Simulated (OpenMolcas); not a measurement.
**CuCl: geometry relaxation (part 1 of 4)**

- system: CuCl, SMILES [Cl][Cu]
- method: PBE0/def2-SVP, RKS (OpenMolcas 26.06)

The geometry comes from this level: PBE0-D4/def2-TZVP.

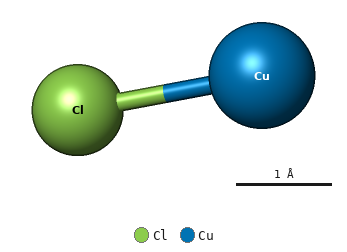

The starting structure (ball-and-stick view, seen at a tilt). Sticks mark near contacts.

### The input
```
>>> EXPORT MOLCAS_PRINT=2

&GATEWAY
 BasLib=$CurrDir
 BasisSet
 Cl.def2-SVP....
 Cl1 0.898300 -0.345200 0.446400 angstrom
 End of Basis
 BasisSet
 Cu.def2-SVP....
 Cu2 -0.868800 0.285000 -0.442400 angstrom
 End of Basis
>>> EXPORT MOLCAS_MAXITER=50
>>> Do While

&SEWARD

&SCF
 KSDFT=PBE0
 PrOrbitals=0

&SLAPAF
>>> EndDo
>>> COPY $Project.Opt.xyz $CurrDir/final.xyz
>>> COPY $Project.slapaf.h5 $CurrDir/final.slapaf.h5

&MCKINLEY
```

Machine: 1 thread of Intel Xeon @ 2.50GHz (Skylake/Cascade Lake), 160 GiB of memory available, shared host.

Launch command:
```bash
export MOLCAS_MEM=1860
pymolcas calc.input > calc.log
```

### Output
```
--- Start Module: gateway ---

                                              &GATEWAY

                       available to each process: 1.9 GB of memory, 1 thread

 Basis Set     1 Label: CL.DEF2-SVP....
 Basis set is read from library:.
 basistype.tbl is not found

 Basis Set     2 Label: CU.DEF2-SVP....
 Basis set is read from library:.
 basistype.tbl is not found

++    Symmetry information:
      ---------------------

                    Character Table for C1

                             E
                    a        1  x, y, xy, Rz, z, xz, Ry, yz, Rx, I
--

++    Basis set information:
      ----------------------

      Basis set label: CL.DEF2-SVP.........

      Electronic valence basis set:
      ------------------
      Associated Effective Charge  17.000000 au
      Associated Actual Charge     17.000000 au
      Nuclear Model: Point charge

      Shell  nPrim  nBasis  Cartesian Spherical Contaminant
         s      10       4        X
         p       7       3        X
         d       1       1                 X

      Basis set label: CU.DEF2-SVP.........

      Electronic valence basis set:
      ------------------
      Associated Effective Charge  29.000000 au
      Associated Actual Charge     29.000000 au
      Nuclear Model: Point charge

      Shell  nPrim  nBasis  Cartesian Spherical Contaminant
         s      14       5        X
         p       9       3        X
         d       5       2                 X
         f       1       1                 X
--

++    Molecular structure info:
      -------------------------

                    ************************************************
                    **** Cartesian Coordinates / bohr, angstrom ****
                    ************************************************

     Center  Label                x              y              z                     x              y              z
        1      CL1              1.697541      -0.652333       0.843574              0.898300      -0.345200       0.446400
        2      CU2             -1.641794       0.538572      -0.836015             -0.868800       0.285000      -0.442400
--

            Nuclear Potential Energy            125.66707726 au

--- Stop Module: gateway /rc=_RC_ALL_IS_WELL_ ---

>>> EXPORT MOLCAS_MAXITER = 50

--- Start Module: seward ---

                                              &SEWARD

                       available to each process: 1.9 GB of memory, 1 thread

               SEWARD will generate:
                  Multipole Moment integrals up to order  2
                  Kinetic Energy integrals
                  Nuclear Attraction integrals (point charge)
                  One-Electron Hamiltonian integrals
                  Velocity integrals
                  Orbital angular momentum around ( -0.4490   0.1132  -0.2361 )
                  Velocity quadrupole around ( -0.4490   0.1132  -0.2361 )
                  Two-Electron Repulsion integrals

                   Integrals are discarded if absolute value <: 1.00E-14
                   Integral cutoff threshold is set to       <: 1.00E-16

            Nuclear Potential Energy            125.66707726 au

      Basis set specifications :
      Symmetry species         a
      Basis functions           49

--- Stop Module: seward /rc=_RC_ALL_IS_WELL_ ---
--- Module seward spent 1 second ---

--- Start Module: scf ---

                                                &SCF

                       available to each process: 1.9 GB of memory, 1 thread

 ###############################################################################
 ###     Minimized-density-differences option turned off!                    ###
 ###############################################################################
++    Input section:
      --------------

      Header of the integral files:

      Cartesian coordinates in angstrom:
      -----------------------------------------------------
      No.  Label        X            Y            Z
      -----------------------------------------------------
       1   CL1        0.89830000  -0.34520000   0.44640000
       2   CU2       -0.86880000   0.28500000  -0.44240000
      -----------------------------------------------------
      Nuclear repulsion energy =  125.66707726
--

++    Orbital specifications:
      -----------------------

      Symmetry species               1
                                     a
      Frozen orbitals                0
      Occupied orbitals             23
      Secondary orbitals            26
      Deleted orbitals               0
      Total number of orbitals      49
      Number of basis functions     49
--

      Molecular charge                           0.000

      Numerical integration parameters
      --------------------------------
      Radial quadrature type:                         MHL
      Size of radial grid:                            75
      Lebedev angular grid:                           29
      Angular grid pruned with the crowding factor:  3.00E+00
                                 and fading factor:  6.00E+00
      Screening threshold for integral computation:   1.00E-11
      Radial quadrature accuracy:                     1.00E-25
      Maximum batch size:                             128
      AO values are stored on disk
      The same grid will be used for all iterations.

      DFT functional specifications
      -----------------------------
      Using Libxc version: 6.2.2
      Please cite the following reference:
      S. Lehtola, C. Steigemann, M. J.T. Oliveira, and M. A.L. Marques.,  SoftwareX 7, 1–5 (2018) doi:10.1016/j.softx.2017.11.002

      * PBEH (PBE0)

++    Optimization specifications:
      ----------------------------

      SCF Algorithm: Conventional
      D(i)-D(i-1) density differences are used
      Number of density matrices in core                 5
      Maximum number of NDDO SCF iterations            400
      Maximum number of HF SCF iterations              400
      Threshold for SCF energy change             1.00E-09
      Threshold for density matrix                1.00E-04
      Threshold for Fock matrix                   1.50E-04
      Threshold for linear dependence             1.00E-09
      Threshold at which DIIS is turned on        1.50E-01
      Maximum depth in the DIIS procedure                5
      Maximum depth in the BFGS Hessian update          30
      Threshold at which QNR/C2DIIS is turned on  7.50E-02
      Threshold for Norm(delta) (QNR/C2DIIS)      1.00E-03
      All orbitals punched on: SCFORB
--

      Input vectors read from INPORB
      Orbital file label: *Guess orbitals

++ Convergence information
                                   PBE0       iterations: Energy and convergence statistics

Iter     Tot. PBE0       One-elec.       Two-elec.     Energy      Max Dij or  Max Fij      DNorm      TNorm      AccCon     Time
         Energy          Energy          Energy        Change      Delta Norm                                                in Sec.

 The total and one-electron energies are shifted by a value of      2000. a.u.

   1   -99.881176894 -1252.049909909  1026.501655754   0.00E+00    5.01E-01*   1.40E-01*    1.12E+01   2.82E+02   None         0.
   2   -99.874725684 -1236.201922728  1010.660119783   6.45E-03*   6.00E-02*   6.51E-02*    2.11E+00   2.80E+02   EDIIS        0.
   3   -99.956452837 -1250.178708175  1024.555178076  -8.17E-02*   1.13E-01*   2.28E-02*    5.91E-01   2.82E+02   c2DIIS       0.
   4   -99.961827810 -1245.157294176  1019.528389105  -5.37E-03*   2.27E-02*   7.67E-03*    3.82E-01   2.81E+02   c2DIIS       0.
   5   -99.966463094 -1246.185598154  1020.552057799  -4.64E-03*   6.99E-03*   2.63E-03*    9.21E-02   2.81E+02   QNRc2DIIS    0.
   6   -99.966441547 -1246.711333883  1021.077815075   2.15E-05*   5.45E-03*   4.08E-03*    3.13E-02   2.81E+02   QNRc2DIIS    0.
   7   -99.966508597 -1246.358019325  1020.724433466  -6.71E-05*   1.81E-03*   7.80E-04*    2.03E-02   2.81E+02   QNRc2DIIS    0.
   8   -99.966513001 -1246.364120067  1020.730529806  -4.40E-06*   1.07E-03*   2.58E-04*    8.04E-03   2.81E+02   QNRc2DIIS    0.
   9   -99.966513779 -1246.368566610  1020.734975569  -7.79E-07*   2.47E-04    8.20E-05     4.65E-03   2.81E+02   QNRc2DIIS    0.
  10   -99.966513884 -1246.367568660  1020.733977515  -1.04E-07*   2.99E-05    1.32E-05     1.24E-03   2.81E+02   QNRc2DIIS    0.
  11   -99.966513885 -1246.367589457  1020.733998311  -1.35E-09*   4.95E-06    1.31E-06     1.55E-04   2.81E+02   QNRc2DIIS    0.
  12   -99.966513885 -1246.367616495  1020.734025349  -2.05E-11    7.07E-07    5.64E-07     2.59E-05   2.81E+02   QNRc2DIIS    0.

       Convergence after  12 Iterations
--

 *****************************************************************************************************************************
 *                                             SCF/KS-DFT Program, Final results                                             *
 *                                                       Final Results                                                       *
 *****************************************************************************************************************************

::    Total KS-DFT energy                           -2099.9665138850
      One-electron energy                           -3246.3676164950
      Two-electron energy                            1020.7340253488
      Nuclear repulsion energy                        125.6670772612
      Kinetic energy (interpolated)                  2096.3681371018
      Virial theorem                                    1.0017164813
      Total spin, S(S+1)                                0.0000000000
      Total spin, S                                     0.0000000000
      Max non-diagonal density matrix element           0.0000011919
      Max non-diagonal Fock matrix element              0.0000000680

      No orbitals printed

++    Molecular charges:
      ------------------

      Mulliken charges per centre
      ---------------------------

                CL1     CU2
      Total   17.3669 28.6331

      N-E     -0.3669  0.3669

      Total electronic charge=   46.000000

      Total            charge=   -0.000000
--

++    Molecular properties:
      ---------------------

      Charge (e):
                      =   -0.0000
      Dipole Moment (debye):
      Origin of the operator (angstrom)=   -0.2376    0.0599   -0.1249
                   X= -4.5147E+00               Y=  1.6101E+00               Z= -2.2708E+00           Total=  5.3039E+00
      Quadrupole Moment (debye*angstrom):
      Origin of the operator (angstrom)=   -0.2376    0.0599   -0.1249
                  XX= -2.3420E+01              XY= -3.5087E-01              XZ=  4.9485E-01              YY= -2.4279E+01
                  YZ= -1.7648E-01              ZZ= -2.4155E+01
      In traceless form (debye*angstrom)
                  XX=  7.9684E-01              XY= -5.2631E-01              XZ=  7.4228E-01              YY= -4.9125E-01
                  YZ= -2.6472E-01              ZZ= -3.0560E-01
--

--- Stop Module: scf /rc=_RC_ALL_IS_WELL_ ---
--- Module scf spent 1 second ---

--- Start Module: slapaf ---

                                              &SLAPAF

                       available to each process: 1.9 GB of memory, 1 thread

--- Stop Module: slapaf /rc=_RC_INVOKED_OTHER_MODULE_ ---

--- Start Module: alaska ---

                                              &ALASKA

                       available to each process: 1.9 GB of memory, 1 thread

                     Threshold for contributions to the gradient: 1.000E-07

                    ********************************************
                    * Symmetry Adapted Cartesian Displacements *
                    ********************************************

           Irreducible representation : a
           Basis function(s) of irrep: x, y, xy, Rz, z, xz, Ry, yz, Rx, I

 Basis Label        Type   Center Phase
   1   CL1          x         1     1
   2   CL1          y         1     1
   3   CL1          z         1     1
   4   CU2          x         2     1
   5   CU2          y         2     1
   6   CU2          z         2     1

                     No automatic utilization of translational and rotational invariance of the energy is employed.

 Rotational correction to the DFT gradient is turned off due to close-to-degeneracy problems!

 DFT contribution computed for a moving grid.

 Conventional ERI gradients!

 **************************************************
 *              Molecular gradients               *
 **************************************************

  Irreducible representation: a
 ------------------------------------------------------------------------------------------
                              X                       Y                       Z
 ------------------------------------------------------------------------------------------
  CL1              -1.70916548763955E-03    6.09538843539426E-04   -8.59660621458147E-04
  CU2               1.70916548764666E-03   -6.09538843528767E-04    8.59660621461700E-04
 ------------------------------------------------------------------------------------------

--- Stop Module: alaska /rc=_RC_ALL_IS_WELL_ ---

--- Start Module: slapaf ---

                                              &SLAPAF

                       available to each process: 1.9 GB of memory, 1 thread

++       Slapaf input parameters:
         ------------------------

 Maximum number of iterations:                50
 Convergence test a la Schlegel.
 Convergence criterion on gradient/para.<=: 3.0E-04
 Convergence criterion on step/parameter<=: 3.0E-04
 Convergence criterion on energy change <=: 0.0E+00
 Parameters for step-restricted optimization
 Maximum step length (initial seed):       3.00E-01

 -RFO activated with parameters:
   Maximum number of data points used in RFO:      5
 Line search is performed

 -Optimization for minimum.
  Optimization method: RS-RFO.

 -Initial Hessian guessed by Hessian Model Function (HMF).
  HMF augmented with weak interactions.

 -Hessian update method: Broyden-Fletcher-Goldfarb-Shanno
  Maximum number of points in Hessian update:  5

 -Relaxation will be done on non-redundant internal coordinates, based on
  force constant weighted redundant internal coordinates.

--

 ******************************************
 * Statistics of the internal coordinates *
 ******************************************
 Translations and Rotations:         0
 Bonds                     :         1
 Angles                    :         0
 Torsions                  :         0
 Out-of-plane angles       :         0
```

Timing: the OpenMolcas run behind this (2 atoms in its input) needed 22 s of wall time on one thread of Intel Xeon Platinum 8259CL (Skylake/Cascade Lake). The machine was shared with other jobs, which can slow a run.
